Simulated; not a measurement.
# Bands of MoSe₂ along high-symmetry lines

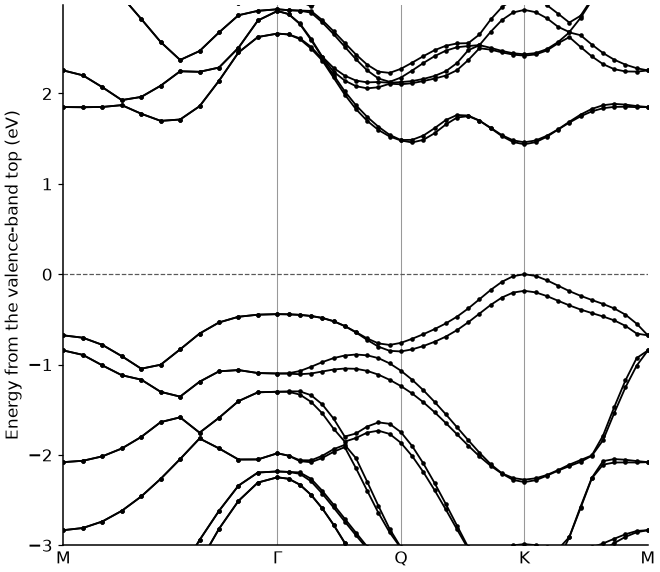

A single layer of MoSe₂ with a hexagonal cell, 3.4 Å from its lowest to its highest nuclei, with a = 3.288 Å in the plane. The plot shows bands calculated with the PBE functional and spin–orbit coupling (a plane-wave cutoff of 420 eV and 12 × 12 × 1 k-points). Dots are the computed points. Zero is the top of the valence band.

Both band edges lie at K on this path. The smallest gap on the path, 1.44 eV, is a vertical one to within 0.01 eV. Gaps from PBE tend to fall short of measured ones, often by a third or more.

| point | highest filled (eV) | lowest empty (eV) | difference (eV) |
| --- | --- | --- | --- |
| M | −0.68 | 1.85 | 2.53 |
| Γ | −0.44 | 2.66 | 3.10 |
| Q | −0.76 | 1.48 | 2.24 |
| K | 0.00 | 1.44 | 1.44 |

Run time: 39 s on 4 threads of Arm Neoverse V2, shared host (SCF, fields at the nuclei and bands, PBE, spin-orbit, MoSe2, 3 atoms, k-mesh 12×12×1, cutoff 420 eV).
